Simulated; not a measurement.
Geometry relaxation, with input and output: AlCl

AlCl, computed with RKS PBE0-D4/def2-TZVP.

Figures and captions count atoms from 1; the log counts them from 0 in places.

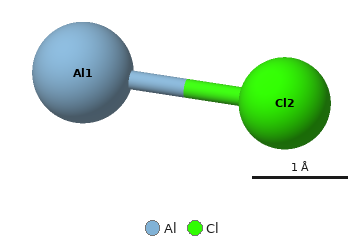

Figure 1. The starting structure (ball-and-stick view, seen at a tilt; atoms are numbered from 1 in the order of the input). Sticks mark near contacts.

Summary

| quantity | value |
| --- | --- |
| outcome | converged |
| total energy | −19114.2930 eV |
| mean-field energy | −19114.2580 eV |
| dispersion energy | −0.0350 eV |
| SCF solution under orbital rotations | stable |
| largest force (length of the vector) at the end | 0.005 eV/Å |
| dipole moment | 1.50 D |
| hardware | 8 threads of Intel Xeon, 31 GiB of memory available, shared host |
| wall time | 0.65 s (CPU time 3 s) |
| peak memory | 0.54 GiB |

Input file
```yaml
crystal:
  periodic: [false, false, false]
  atoms:
    - {symbol: Al, position_ang: [-1.037321, 2.012530, 1.566848]}
    - {symbol: Cl, position_ang: [-2.086049, 0.097345, 1.891488]}
basis:
  gaussian: {orbitals: def2-TZVP}
hamiltonian: {xc: pbe0, dispersion: d4}
relax: {f_tol: 0.005, max_steps: 200}
```

Run as:
```bash
dft run in.yaml --threads 8 --pin off --events-out ev --progress --plain --max-ram 19148MiB
```

What the program printed
```
Functional definition: PBE0
  name "PBE0"
  cite "Adamo & Barone, J. Chem. Phys. 110, 6158 (1999) doi:10.1063/1.478522"
  cite "Perdew, Burke & Ernzerhof, Phys. Rev. Lett. 77, 3865 (1996) doi:10.1103/PhysRevLett.77.3865"
  parent pbe
  parameter a = 0.25
  parameter kappa = 0.804
  parameter beta = 0.06672455060314922
  exchange = (1 - a)*pbe_x(kappa = kappa, mu = beta*pi^2/3) + a*exact_x
  correlation = pbe_c(beta = beta)
547 factors; their error is unknown
mean field evaluation 1: about -19113.3711 eV, gradient 1.6e1 eV
mean field evaluation 2: about -19112.7588 eV, gradient 2.4e1 eV
mean field evaluation 4: about -19114.1841 eV, gradient 6.5e-1 eV
mean field evaluation 8: about -19114.2363 eV, gradient 3.2e-3 eV
mean field -19114.23626707 eV, -702.4352267202 hartree, gradient 5.1e-5 eV, S^2 0.000000; 0 other end points of the search recorded, 0 dependent functions left out
the calculation of the forces begins
reference -19114.23628727 eV, -702.4352274624 hartree; 15, 15 occupied and 59, 59 virtual orbitals, 547 factors
relax step   1: F+E_penalty+E_count = -19114.27116687 eV  Δ(F+E_penalty+E_count) = +0.000e0 eV  max|allowed force component| = 5.891e-1 eV/Å  Δτ_max = 0.0000 Å  (23 SCF iters, accepted)
these checks for a lower state are left out or cut short: starts, cluster_reference, orbital_swaps, neighbouring_geometries, increment
547 factors; their error is unknown
mean field evaluation 16: about -19114.2550 eV, gradient 7.0e-2 eV
mean field -19114.25502801 eV, -702.4359161720 hartree, gradient 2.6e-5 eV, S^2 0.000000; 0 other end points of the search recorded, 0 dependent functions left out
the calculation of the forces begins
reference -19114.25504804 eV, -702.4359169081 hartree; 15, 15 occupied and 59, 59 virtual orbitals, 547 factors
relax step   2: F+E_penalty+E_count = -19114.28996600 eV  Δ(F+E_penalty+E_count) = -1.880e-2 eV  max|allowed force component| = 2.317e-1 eV/Å  Δτ_max = 0.0196 Å  (25 SCF iters, accepted)
these checks for a lower state are left out or cut short: starts, cluster_reference, orbital_swaps, neighbouring_geometries, increment
547 factors; their error is unknown
mean field -19114.25799333 eV, -702.4360251453 hartree, gradient 2.7e-5 eV, S^2 0.000000; 0 other end points of the search recorded, 0 dependent functions left out
the calculation of the forces begins
reference -19114.25801326 eV, -702.4360258777 hartree; 15, 15 occupied and 59, 59 virtual orbitals, 547 factors
relax step   3: F+E_penalty+E_count = -19114.29295389 eV  Δ(F+E_penalty+E_count) = -2.988e-3 eV  max|allowed force component| = 2.432e-2 eV/Å  Δτ_max = 0.0122 Å  (24 SCF iters, accepted)
these checks for a lower state are left out or cut short: starts, cluster_reference, orbital_swaps, neighbouring_geometries, increment
547 factors; their error is unknown
mean field -19114.25802559 eV, -702.4360263311 hartree, gradient 3.8e-5 eV, S^2 0.000000; 0 other end points of the search recorded, 0 dependent functions left out
the calculation of the forces begins
reference -19114.25804553 eV, -702.4360270639 hartree; 15, 15 occupied and 59, 59 virtual orbitals, 547 factors
relax step   4: F+E_penalty+E_count = -19114.29298377 eV  Δ(F+E_penalty+E_count) = -2.988e-5 eV  max|allowed force component| = 4.601e-3 eV/Å  Δτ_max = 0.0013 Å  (19 SCF iters, accepted)
547 factors; their error is unknown
mean field evaluation 32: about -19114.2580 eV, gradient 3.8e-5 eV
```

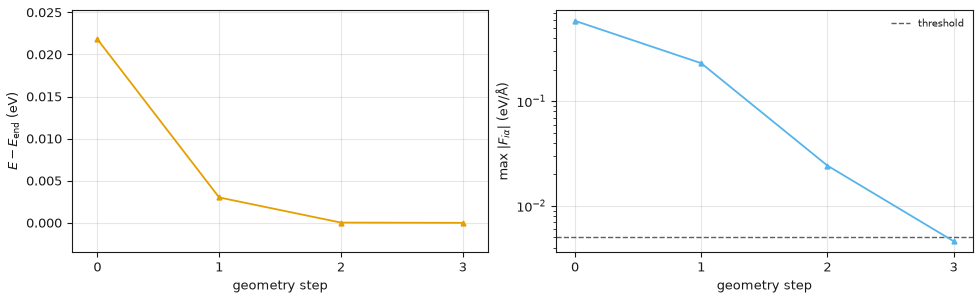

Figure 2. Progress of the relaxation, step by step (the first geometry is step 0 here and step 1 in the log).

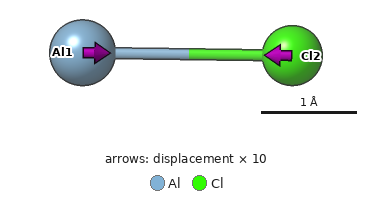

Figure 3. The starting structure with the displacements as pink arrows, magnified 10 times (ball-and-stick view, seen at a tilt). The two geometries are laid on each other by the best rigid fit. The largest moves after the best rigid fit, 0.031 Å, are those of Al1 and Cl2. By element the largest moves are Cl 0.031 Å, Al 0.031 Å. Distances before and after: Al1–Cl2 2.208 → 2.146 Å. Over 3 geometry steps the energy falls by 0.022 eV. The largest force component goes from 0.59 to 0.0046 eV/Å. (Atoms are counted from 1 in the order of the input.)

```
mean field -19114.25802559 eV, -702.4360263311 hartree, gradient 3.8e-5 eV, S^2 0.000000; 1 other end points of the search recorded, 0 dependent functions left out
the calculation of the forces begins
reference -19114.25804553 eV, -702.4360270639 hartree; 15, 15 occupied and 59, 59 virtual orbitals, 547 factors
Total energy: -19114.29300371 eV, -702.4373117531 hartree
Atom 0 at    -1.051830     1.986034     1.571339 Å, force    -0.002520    -0.004601     0.000780 eV/Å
Atom 1 at    -2.071540     0.123841     1.886997 Å, force     0.002520     0.004601    -0.000780 eV/Å
Dipole moment:     0.148631     0.271429    -0.046010 e Å
```

Trajectory as extended XYZ (Å, eV, eV/Å), 4 frames, from step=1 to step=4
```
2
Properties=species:S:1:pos:R:3:forces:R:3 step=1 energy=-19114.27117
Al   -1.0373    2.0125    1.5668   -0.3226  -0.5891   0.0999
Cl   -2.0860    0.0973    1.8915    0.3226   0.5891  -0.0999
2
Properties=species:S:1:pos:R:3:forces:R:3 step=2 energy=-19114.28997
Al   -1.0466    1.9955    1.5697   -0.1269  -0.2317   0.0393
Cl   -2.0767    0.1144    1.8886    0.1269   0.2317  -0.0393
2
Properties=species:S:1:pos:R:3:forces:R:3 step=3 energy=-19114.29295
Al   -1.0525    1.9849    1.5715    0.0133   0.0243  -0.0041
Cl   -2.0709    0.1250    1.8868   -0.0133  -0.0243   0.0041
2
Properties=species:S:1:pos:R:3:forces:R:3 step=4 energy=-19114.29298
Al   -1.0518    1.9860    1.5713   -0.0025  -0.0046   0.0008
Cl   -2.0715    0.1238    1.8870    0.0025   0.0046  -0.0008
```
